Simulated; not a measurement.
# Run report: Si₂H₆ClO₂F₃, geometry relaxation (part 1 of 2)

The run: geometry relaxation of Si₂H₆ClO₂F₃. Method and program: RKS PBE0-D4/def2-TZVP.

The geometry is a transition state displaced along its imaginary mode. The reaction was set up to form Si1–O8, H7–F10 and O2–H9 and to break Si1–O2, H7–O8 and H9–F10 (atoms counted from 1 in the order of the input); sticks are drawn by distance alone. Figures and captions count atoms from 1; the log counts them from 0 in places.

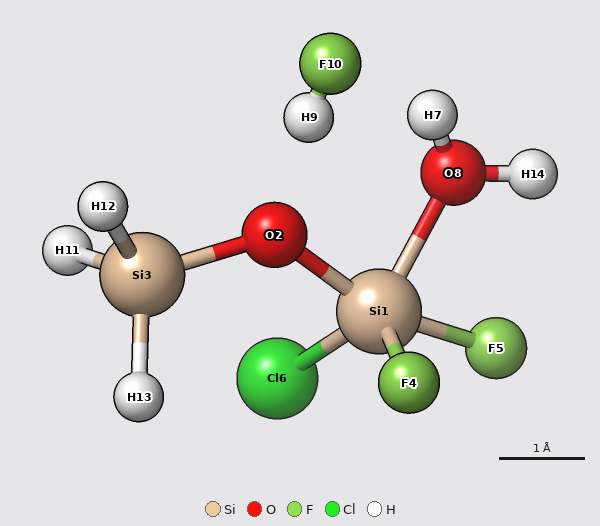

*The starting structure (ball-and-stick view, seen at a tilt; atoms are numbered from 1 in the order of the input).*

Bond lengths as drawn: Cl–Si 2.06 Å, F–H 0.71 Å, F–Si 1.59 to 1.65 Å, H–O 0.87 to 0.96 Å, H–Si 1.48 to 1.49 Å and O–Si 1.66 to 1.86 Å.

## Results in brief

```json
{"quantity": "outcome", "value": "converged"}
{"quantity": "total energy", "value": "−40612.3173 eV"}
{"quantity": "mean-field energy", "value": "−40611.9758 eV"}
{"quantity": "dispersion energy", "value": "−0.3416 eV"}
{"quantity": "SCF solution under orbital rotations", "value": "stable"}
{"quantity": "largest force (length of the vector) at the end", "value": "0.003 eV/Å"}
{"quantity": "dipole moment", "value": "1.67 D"}
{"quantity": "hardware", "value": "4 CPU threads and a GPU, shared host"}
{"quantity": "wall time", "value": "96 s (CPU time 3.1 min)"}
{"quantity": "peak memory", "value": "0.97 GiB"}
```

## Input
```yaml
crystal:
  periodic: [false, false, false]
  atoms:
    - {symbol: Si, position_ang: [-0.312036, 0.587094, 1.035950]}
    - {symbol: O, position_ang: [-0.054855, -0.118135, -0.470048]}
    - {symbol: Si, position_ang: [-1.097796, -0.177897, -1.758709]}
    - {symbol: F, position_ang: [-0.050908, 2.084165, 0.566569]}
    - {symbol: F, position_ang: [-0.213889, 0.953210, 2.641897]}
    - {symbol: Cl, position_ang: [-2.231853, -0.144481, 1.230249]}
    - {symbol: H, position_ang: [1.792042, -0.630173, 0.907198]}
    - {symbol: O, position_ang: [1.236259, -0.328775, 1.510270]}
    - {symbol: H, position_ang: [1.385065, -0.634936, -0.752623]}
    - {symbol: F, position_ang: [2.049798, -0.886427, -0.784180]}
    - {symbol: H, position_ang: [-1.957506, -1.386353, -1.696735]}
    - {symbol: H, position_ang: [-0.252732, -0.260332, -2.982258]}
    - {symbol: H, position_ang: [-1.927513, 1.048939, -1.803791]}
    - {symbol: H, position_ang: [1.635926, -0.105901, 2.356511]}
basis:
  gaussian: {orbitals: def2-TZVP}
hamiltonian: {xc: pbe0, dispersion: d4}
relax: {f_tol: 0.005, max_steps: 200}
```

Command:
```bash
dft run in.yaml --threads 4 --pin off --events-out ev --progress --plain --max-ram 66560MiB --backend cuda --devices 0, --max-vram 37GiB
```

## Output
```
Functional definition: PBE0
  name "PBE0"
  cite "Adamo & Barone, J. Chem. Phys. 110, 6158 (1999) doi:10.1063/1.478522"
  cite "Perdew, Burke & Ernzerhof, Phys. Rev. Lett. 77, 3865 (1996) doi:10.1103/PhysRevLett.77.3865"
  parent pbe
  parameter a = 0.25
  parameter kappa = 0.804
  parameter beta = 0.06672455060314922
  exchange = (1 - a)*pbe_x(kappa = kappa, mu = beta*pi^2/3) + a*exact_x
  correlation = pbe_c(beta = beta)
1838 factors; their error is unknown
mean field evaluation 1: about -40598.4553 eV, gradient 8.4e1 eV
mean field evaluation 2: about -40588.8278 eV, gradient 1.1e2 eV
mean field evaluation 4: about -40608.1661 eV, gradient 4.6e0 eV
mean field evaluation 8: about -40608.1958 eV, gradient 9.3e-2 eV
mean field evaluation 16: about -40608.3381 eV, gradient 1.2e-4 eV
mean field -40608.33812393 eV, -1492.3289007343 hartree, gradient 4.5e-5 eV, S^2 0.000000; 0 other end points of the search recorded, 0 dependent functions left out
the calculation of the forces begins
reference -40608.33815722 eV, -1492.3289019576 hartree; 47, 47 occupied and 255, 255 virtual orbitals, 1838 factors
relax step   1: F+E_penalty+E_count = -40608.68768199 eV  Δ(F+E_penalty+E_count) = +0.000e0 eV  max|allowed force component| = 2.878e1 eV/Å  Δτ_max = 0.0000 Å  (29 SCF iters, accepted)
these checks for a lower state are left out or cut short: starts, cluster_reference, orbital_swaps, neighbouring_geometries, increment
1838 factors; their error is unknown
mean field -40611.46947557 eV, -1492.4439757846 hartree, gradient 1.4e-5 eV, S^2 0.000000; 0 other end points of the search recorded, 0 dependent functions left out
the calculation of the forces begins
reference -40611.46950900 eV, -1492.4439770130 hartree; 47, 47 occupied and 255, 255 virtual orbitals, 1838 factors
relax step   2: F+E_penalty+E_count = -40611.81473106 eV  Δ(F+E_penalty+E_count) = -3.127e0 eV  max|allowed force component| = 1.051e0 eV/Å  Δτ_max = 0.1934 Å  (38 SCF iters, accepted)
[... from here on the SCF iterations and repeated set-up lines of each step are left out, up to the last step ...]
relax step   3: F+E_penalty+E_count = -40611.87742201 eV  Δ(F+E_penalty+E_count) = -6.269e-2 eV  max|allowed force component| = 6.367e-1 eV/Å  Δτ_max = 0.0581 Å  (31 SCF iters, accepted)
relax step   4: F+E_penalty+E_count = -40611.90036865 eV  Δ(F+E_penalty+E_count) = -2.295e-2 eV  max|allowed force component| = 2.489e-1 eV/Å  Δτ_max = 0.0466 Å  (32 SCF iters, accepted)
relax step   5: F+E_penalty+E_count = -40611.91245486 eV  Δ(F+E_penalty+E_count) = -1.209e-2 eV  max|allowed force component| = 1.241e-1 eV/Å  Δτ_max = 0.0451 Å  (31 SCF iters, accepted)
relax step   6: F+E_penalty+E_count = -40611.92027006 eV  Δ(F+E_penalty+E_count) = -7.815e-3 eV  max|allowed force component| = 1.259e-1 eV/Å  Δτ_max = 0.0564 Å  (31 SCF iters, accepted)
relax step   7: F+E_penalty+E_count = -40611.92444330 eV  Δ(F+E_penalty+E_count) = -4.173e-3 eV  max|allowed force component| = 1.593e-1 eV/Å  Δτ_max = 0.0770 Å  (30 SCF iters, accepted)
relax step   8: F+E_penalty+E_count = -40611.93289099 eV  Δ(F+E_penalty+E_count) = -8.448e-3 eV  max|allowed force component| = 2.784e-1 eV/Å  Δτ_max = 0.1327 Å  (31 SCF iters, accepted)
relax step   9: F+E_penalty+E_count = -40611.94359198 eV  Δ(F+E_penalty+E_count) = -1.070e-2 eV  max|allowed force component| = 4.682e-1 eV/Å  Δτ_max = 0.1950 Å  (29 SCF iters, accepted)
relax step  10: F+E_penalty+E_count = -40611.95715361 eV  Δ(F+E_penalty+E_count) = -1.356e-2 eV  max|allowed force component| = 7.136e-1 eV/Å  Δτ_max = 0.1623 Å  (31 SCF iters, accepted)
relax step  11: F+E_penalty+E_count = -40611.97949996 eV  Δ(F+E_penalty+E_count) = -2.235e-2 eV  max|allowed force component| = 8.021e-1 eV/Å  Δτ_max = 0.1229 Å  (31 SCF iters, accepted)
relax step  12: F+E_penalty+E_count = -40612.02323759 eV  Δ(F+E_penalty+E_count) = -4.374e-2 eV  max|allowed force component| = 9.872e-1 eV/Å  Δτ_max = 0.1943 Å  (31 SCF iters, accepted)
relax step  13: F+E_penalty+E_count = -40612.11600642 eV  Δ(F+E_penalty+E_count) = -9.277e-2 eV  max|allowed force component| = 9.090e-1 eV/Å  Δτ_max = 0.1998 Å  (30 SCF iters, accepted)
relax step  14: F+E_penalty+E_count = -40612.15591817 eV  Δ(F+E_penalty+E_count) = -3.991e-2 eV  max|allowed force component| = 9.197e-1 eV/Å  Δτ_max = 0.1951 Å  (31 SCF iters, accepted)
relax step  15: F+E_penalty+E_count = -40612.20268851 eV  Δ(F+E_penalty+E_count) = -4.677e-2 eV  max|allowed force component| = 4.454e-1 eV/Å  Δτ_max = 0.2000 Å  (29 SCF iters, accepted)
relax step  16: F+E_penalty+E_count = -40612.22036485 eV  Δ(F+E_penalty+E_count) = -1.768e-2 eV  max|allowed force component| = 4.115e-1 eV/Å  Δτ_max = 0.0903 Å  (30 SCF iters, accepted)
relax step  17: F+E_penalty+E_count = -40612.22308281 eV  Δ(F+E_penalty+E_count) = -2.718e-3 eV  max|allowed force component| = 5.716e-1 eV/Å  Δτ_max = 0.1201 Å  (29 SCF iters, accepted)
relax step  18: F+E_penalty+E_count = -40612.23617868 eV  Δ(F+E_penalty+E_count) = -1.310e-2 eV  max|allowed force component| = 7.393e-2 eV/Å  Δτ_max = 0.0514 Å  (31 SCF iters, accepted)
relax step  19: F+E_penalty+E_count = -40612.23862156 eV  Δ(F+E_penalty+E_count) = -2.443e-3 eV  max|allowed force component| = 6.952e-2 eV/Å  Δτ_max = 0.0567 Å  (32 SCF iters, accepted)
relax step  20: F+E_penalty+E_count = -40612.24171757 eV  Δ(F+E_penalty+E_count) = -3.096e-3 eV  max|allowed force component| = 8.309e-2 eV/Å  Δτ_max = 0.0413 Å  (31 SCF iters, accepted)
relax step  21: F+E_penalty+E_count = -40612.24327681 eV  Δ(F+E_penalty+E_count) = -1.559e-3 eV  max|allowed force component| = 1.382e-1 eV/Å  Δτ_max = 0.0354 Å  (31 SCF iters, accepted)
relax step  22: F+E_penalty+E_count = -40612.24444686 eV  Δ(F+E_penalty+E_count) = -1.170e-3 eV  max|allowed force component| = 8.551e-2 eV/Å  Δτ_max = 0.0300 Å  (31 SCF iters, accepted)
relax step  23: F+E_penalty+E_count = -40612.24522533 eV  Δ(F+E_penalty+E_count) = -7.785e-4 eV  max|allowed force component| = 3.460e-2 eV/Å  Δτ_max = 0.0403 Å  (31 SCF iters, accepted)
relax step  24: F+E_penalty+E_count = -40612.24570032 eV  Δ(F+E_penalty+E_count) = -4.750e-4 eV  max|allowed force component| = 4.720e-2 eV/Å  Δτ_max = 0.0303 Å  (31 SCF iters, accepted)
relax step  25: F+E_penalty+E_count = -40612.24650036 eV  Δ(F+E_penalty+E_count) = -8.000e-4 eV  max|allowed force component| = 7.802e-2 eV/Å  Δτ_max = 0.0681 Å  (31 SCF iters, accepted)
relax step  26: F+E_penalty+E_count = -40612.24725810 eV  Δ(F+E_penalty+E_count) = -7.577e-4 eV  max|allowed force component| = 1.971e-1 eV/Å  Δτ_max = 0.1031 Å  (30 SCF iters, accepted)
relax step  27: F+E_penalty+E_count = -40612.24838221 eV  Δ(F+E_penalty+E_count) = -1.124e-3 eV  max|allowed force component| = 2.112e-1 eV/Å  Δτ_max = 0.0350 Å  (31 SCF iters, accepted)
relax step  28: F+E_penalty+E_count = -40612.25662963 eV  Δ(F+E_penalty+E_count) = -8.247e-3 eV  max|allowed force component| = 3.891e-1 eV/Å  Δτ_max = 0.1953 Å  (30 SCF iters, accepted)
relax step  29: F+E_penalty+E_count = -40612.25691070 eV  Δ(F+E_penalty+E_count) = -2.811e-4 eV  max|allowed force component| = 8.964e-1 eV/Å  Δτ_max = 0.1929 Å  (31 SCF iters, accepted)
relax step  30: F+E_penalty+E_count = -40612.26411036 eV  Δ(F+E_penalty+E_count) = -7.200e-3 eV  max|allowed force component| = 5.625e-1 eV/Å  Δτ_max = 0.1074 Å  (31 SCF iters, accepted)
relax step  31: F+E_penalty+E_count = -40612.27141533 eV  Δ(F+E_penalty+E_count) = -7.305e-3 eV  max|allowed force component| = 4.956e-1 eV/Å  Δτ_max = 0.0337 Å  (31 SCF iters, accepted)
relax step  32: F+E_penalty+E_count = -40612.28300180 eV  Δ(F+E_penalty+E_count) = -1.159e-2 eV  max|allowed force component| = 2.673e-1 eV/Å  Δτ_max = 0.2000 Å  (30 SCF iters, accepted)
relax step  33: F+E_penalty+E_count = -40612.27139468 eV  Δ(F+E_penalty+E_count) = +1.161e-2 eV  max|allowed force component| = 5.683e-1 eV/Å  Δτ_max = 0.1195 Å  (30 SCF iters, rejected (line search))
relax step  34: F+E_penalty+E_count = -40612.29562312 eV  Δ(F+E_penalty+E_count) = -1.262e-2 eV  max|allowed force component| = 1.411e-1 eV/Å  Δτ_max = 0.0582 Å  (31 SCF iters, accepted)
relax step  35: F+E_penalty+E_count = -40612.29998440 eV  Δ(F+E_penalty+E_count) = -4.361e-3 eV  max|allowed force component| = 1.195e-1 eV/Å  Δτ_max = 0.1000 Å  (30 SCF iters, accepted)
relax step  36: F+E_penalty+E_count = -40612.30174954 eV  Δ(F+E_penalty+E_count) = -1.765e-3 eV  max|allowed force component| = 6.673e-2 eV/Å  Δτ_max = 0.0365 Å  (31 SCF iters, accepted)
relax step  37: F+E_penalty+E_count = -40612.30221993 eV  Δ(F+E_penalty+E_count) = -4.704e-4 eV  max|allowed force component| = 4.371e-2 eV/Å  Δτ_max = 0.0308 Å  (31 SCF iters, accepted)
relax step  38: F+E_penalty+E_count = -40612.30277485 eV  Δ(F+E_penalty+E_count) = -5.549e-4 eV  max|allowed force component| = 7.933e-2 eV/Å  Δτ_max = 0.0530 Å  (31 SCF iters, accepted)
relax step  39: F+E_penalty+E_count = -40612.30311947 eV  Δ(F+E_penalty+E_count) = -3.446e-4 eV  max|allowed force component| = 8.717e-2 eV/Å  Δτ_max = 0.0500 Å  (31 SCF iters, accepted)
relax step  40: F+E_penalty+E_count = -40612.30349312 eV  Δ(F+E_penalty+E_count) = -3.736e-4 eV  max|allowed force component| = 6.870e-2 eV/Å  Δτ_max = 0.0461 Å  (31 SCF iters, accepted)
relax step  41: F+E_penalty+E_count = -40612.30385887 eV  Δ(F+E_penalty+E_count) = -3.658e-4 eV  max|allowed force component| = 6.700e-2 eV/Å  Δτ_max = 0.0607 Å  (30 SCF iters, accepted)
relax step  42: F+E_penalty+E_count = -40612.30403954 eV  Δ(F+E_penalty+E_count) = -1.807e-4 eV  max|allowed force component| = 8.737e-2 eV/Å  Δτ_max = 0.0453 Å  (31 SCF iters, accepted)
relax step  43: F+E_penalty+E_count = -40612.30413956 eV  Δ(F+E_penalty+E_count) = -1.000e-4 eV  max|allowed force component| = 9.062e-2 eV/Å  Δτ_max = 0.0343 Å  (31 SCF iters, accepted)
relax step  44: F+E_penalty+E_count = -40612.30436011 eV  Δ(F+E_penalty+E_count) = -2.206e-4 eV  max|allowed force component| = 4.618e-2 eV/Å  Δτ_max = 0.0084 Å  (32 SCF iters, accepted)
relax step  45: F+E_penalty+E_count = -40612.30453773 eV  Δ(F+E_penalty+E_count) = -1.776e-4 eV  max|allowed force component| = 2.806e-2 eV/Å  Δτ_max = 0.0196 Å  (32 SCF iters, accepted)
relax step  46: F+E_penalty+E_count = -40612.30475261 eV  Δ(F+E_penalty+E_count) = -2.149e-4 eV  max|allowed force component| = 4.202e-2 eV/Å  Δτ_max = 0.0494 Å  (30 SCF iters, accepted)
relax step  47: F+E_penalty+E_count = -40612.30490303 eV  Δ(F+E_penalty+E_count) = -1.504e-4 eV  max|allowed force component| = 4.145e-2 eV/Å  Δτ_max = 0.0460 Å  (30 SCF iters, accepted)
relax step  48: F+E_penalty+E_count = -40612.30501151 eV  Δ(F+E_penalty+E_count) = -1.085e-4 eV  max|allowed force component| = 4.287e-2 eV/Å  Δτ_max = 0.0154 Å  (33 SCF iters, accepted)
relax step  49: F+E_penalty+E_count = -40612.30516452 eV  Δ(F+E_penalty+E_count) = -1.530e-4 eV  max|allowed force component| = 5.015e-2 eV/Å  Δτ_max = 0.0426 Å  (31 SCF iters, accepted)
relax step  50: F+E_penalty+E_count = -40612.30528043 eV  Δ(F+E_penalty+E_count) = -1.159e-4 eV  max|allowed force component| = 4.829e-2 eV/Å  Δτ_max = 0.0433 Å  (31 SCF iters, accepted)
relax step  51: F+E_penalty+E_count = -40612.30548107 eV  Δ(F+E_penalty+E_count) = -2.006e-4 eV  max|allowed force component| = 6.726e-2 eV/Å  Δτ_max = 0.0426 Å  (31 SCF iters, accepted)
relax step  52: F+E_penalty+E_count = -40612.30564254 eV  Δ(F+E_penalty+E_count) = -1.615e-4 eV  max|allowed force component| = 8.586e-2 eV/Å  Δτ_max = 0.0698 Å  (31 SCF iters, accepted)
relax step  53: F+E_penalty+E_count = -40612.30590445 eV  Δ(F+E_penalty+E_count) = -2.619e-4 eV  max|allowed force component| = 1.083e-1 eV/Å  Δτ_max = 0.0329 Å  (32 SCF iters, accepted)
relax step  54: F+E_penalty+E_count = -40612.30634694 eV  Δ(F+E_penalty+E_count) = -4.425e-4 eV  max|allowed force component| = 1.130e-1 eV/Å  Δτ_max = 0.0257 Å  (31 SCF iters, accepted)
relax step  55: F+E_penalty+E_count = -40612.30807117 eV  Δ(F+E_penalty+E_count) = -1.724e-3 eV  max|allowed force component| = 1.704e-1 eV/Å  Δτ_max = 0.1379 Å  (30 SCF iters, accepted)
relax step  56: F+E_penalty+E_count = -40612.30684584 eV  Δ(F+E_penalty+E_count) = +1.225e-3 eV  max|allowed force component| = 3.644e-1 eV/Å  Δτ_max = 0.1933 Å  (30 SCF iters, rejected (line search))
relax step  57: F+E_penalty+E_count = -40612.30932027 eV  Δ(F+E_penalty+E_count) = -1.249e-3 eV  max|allowed force component| = 1.145e-1 eV/Å  Δτ_max = 0.0939 Å  (30 SCF iters, accepted)
relax step  58: F+E_penalty+E_count = -40612.31009230 eV  Δ(F+E_penalty+E_count) = -7.720e-4 eV  max|allowed force component| = 1.609e-1 eV/Å  Δτ_max = 0.0969 Å  (31 SCF iters, accepted)
relax step  59: F+E_penalty+E_count = -40612.31016478 eV  Δ(F+E_penalty+E_count) = -7.248e-5 eV  max|allowed force component| = 2.410e-1 eV/Å  Δτ_max = 0.0770 Å  (30 SCF iters, accepted)
relax step  60: F+E_penalty+E_count = -40612.31139122 eV  Δ(F+E_penalty+E_count) = -1.226e-3 eV  max|allowed force component| = 1.144e-1 eV/Å  Δτ_max = 0.0338 Å  (32 SCF iters, accepted)
relax step  61: F+E_penalty+E_count = -40612.31246419 eV  Δ(F+E_penalty+E_count) = -1.073e-3 eV  max|allowed force component| = 6.430e-2 eV/Å  Δτ_max = 0.0810 Å  (31 SCF iters, accepted)
relax step  62: F+E_penalty+E_count = -40612.31388586 eV  Δ(F+E_penalty+E_count) = -1.422e-3 eV  max|allowed force component| = 5.077e-2 eV/Å  Δτ_max = 0.0225 Å  (31 SCF iters, accepted)
relax step  63: F+E_penalty+E_count = -40612.31498770 eV  Δ(F+E_penalty+E_count) = -1.102e-3 eV  max|allowed force component| = 7.165e-2 eV/Å  Δτ_max = 0.1202 Å  (30 SCF iters, accepted)
relax step  64: F+E_penalty+E_count = -40612.31587119 eV  Δ(F+E_penalty+E_count) = -8.835e-4 eV  max|allowed force component| = 4.415e-2 eV/Å  Δτ_max = 0.0182 Å  (31 SCF iters, accepted)
relax step  65: F+E_penalty+E_count = -40612.31673838 eV  Δ(F+E_penalty+E_count) = -8.672e-4 eV  max|allowed force component| = 3.465e-2 eV/Å  Δτ_max = 0.0538 Å  (31 SCF iters, accepted)
relax step  66: F+E_penalty+E_count = -40612.31698303 eV  Δ(F+E_penalty+E_count) = -2.446e-4 eV  max|allowed force component| = 5.106e-2 eV/Å  Δτ_max = 0.0634 Å  (31 SCF iters, accepted)
relax step  67: F+E_penalty+E_count = -40612.31697641 eV  Δ(F+E_penalty+E_count) = +6.618e-6 eV  max|allowed force component| = 5.020e-2 eV/Å  Δτ_max = 0.0266 Å  (31 SCF iters, rejected (line search))
relax step  68: F+E_penalty+E_count = -40612.31718166 eV  Δ(F+E_penalty+E_count) = -1.986e-4 eV  max|allowed force component| = 1.894e-2 eV/Å  Δτ_max = 0.0107 Å  (32 SCF iters, accepted)
relax step  69: F+E_penalty+E_count = -40612.31717266 eV  Δ(F+E_penalty+E_count) = +9.005e-6 eV  max|allowed force component| = 2.979e-2 eV/Å  Δτ_max = 0.0106 Å  (32 SCF iters, rejected (line search))
relax step  70: F+E_penalty+E_count = -40612.31723877 eV  Δ(F+E_penalty+E_count) = -5.710e-5 eV  max|allowed force component| = 7.307e-3 eV/Å  Δτ_max = 0.0053 Å  (33 SCF iters, accepted)
relax step  71: F+E_penalty+E_count = -40612.31727465 eV  Δ(F+E_penalty+E_count) = -3.589e-5 eV  max|allowed force component| = 5.002e-3 eV/Å  Δτ_max = 0.0147 Å  (33 SCF iters, accepted)
these checks for a lower state are left out or cut short: starts, cluster_reference, orbital_swaps, neighbouring_geometries, increment
1838 factors; their error is unknown
mean field evaluation 512: about -40611.9756 eV, gradient 3.6e-1 eV
mean field -40611.97572706 eV, -1492.4625801837 hartree, gradient 1.4e-5 eV, S^2 0.000000; 0 other end points of the search recorded, 0 dependent functions left out
the calculation of the forces begins
reference -40611.97576284 eV, -1492.4625814984 hartree; 47, 47 occupied and 255, 255 virtual orbitals, 1838 factors
relax step  72: F+E_penalty+E_count = -40612.31728156 eV  Δ(F+E_penalty+E_count) = -6.905e-6 eV  max|allowed force component| = 2.639e-3 eV/Å  Δτ_max = 0.0055 Å  (33 SCF iters, accepted)
```

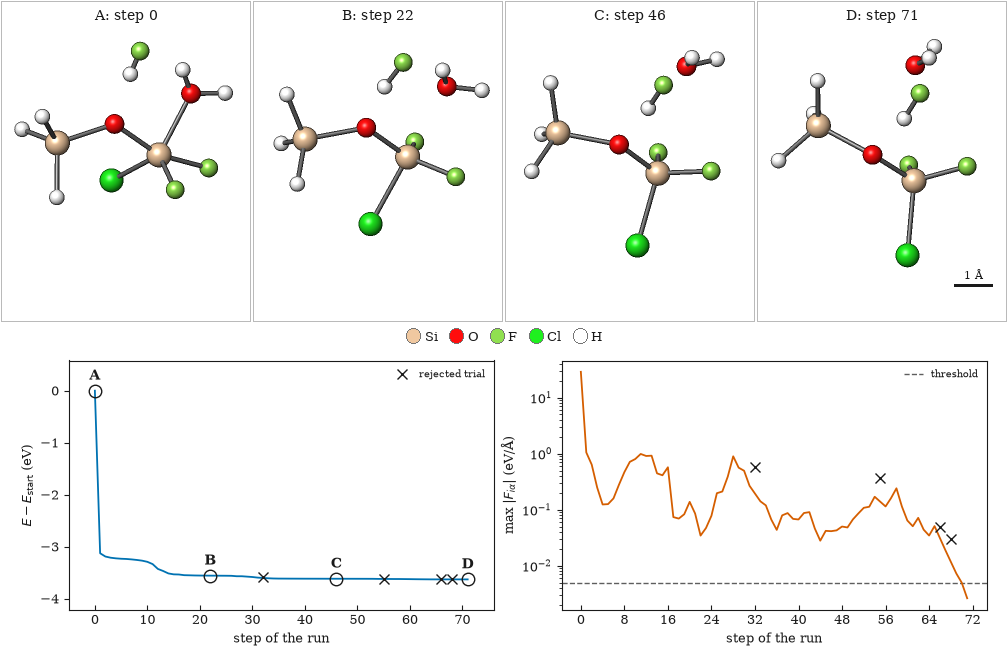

*Frames of the relaxation (ball-and-stick view, seen at a tilt) above the curves, on which the letters mark them (the first geometry is step 0 here and step 1 in the log).*

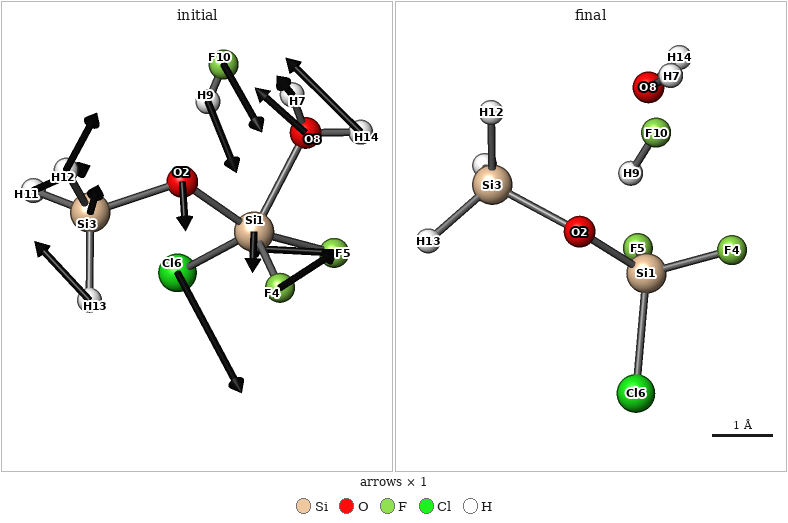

*Before (left) and after (right) the relaxation, at one scale (ball-and-stick view, seen at a tilt). The black arrows give the displacements, at true length.*

The largest move after the best rigid fit is that of Cl6, 2.80 Å. Largest moves by element: Cl 2.80 Å, H 1.80 Å, F 1.66 Å, O 1.14 Å, Si 0.70 Å. Among the contacts that change: Si1–O8 1.860 → 3.105 Å, H9–F10 0.711 → 0.935 Å, H7–O8 0.874 → 0.964 Å, Si1–F5 1.650 → 1.571 Å. Bonds break: Si1–O8 (1.86 → 3.10 Å). Among the angles that change: O2–Si1–F5 162.7° → 112.1°, F4–Si1–F5 93.9° → 109.6°, O2–Si1–Cl6 94.5° → 110.0°. After 71 geometry steps the energy has fallen by 3.630 eV. The largest force component goes from 29 to 0.0026 eV/Å. The line search rejected the trial steps at points 32, 55, 66, 68 (counted from 0) and went back. (Atoms are counted from 1 in the order of the input.)

Hardware: one NVIDIA H100 GPU, with 4 threads of AMD EPYC 7R13. The machine and GPU were shared, and the program was a development build.
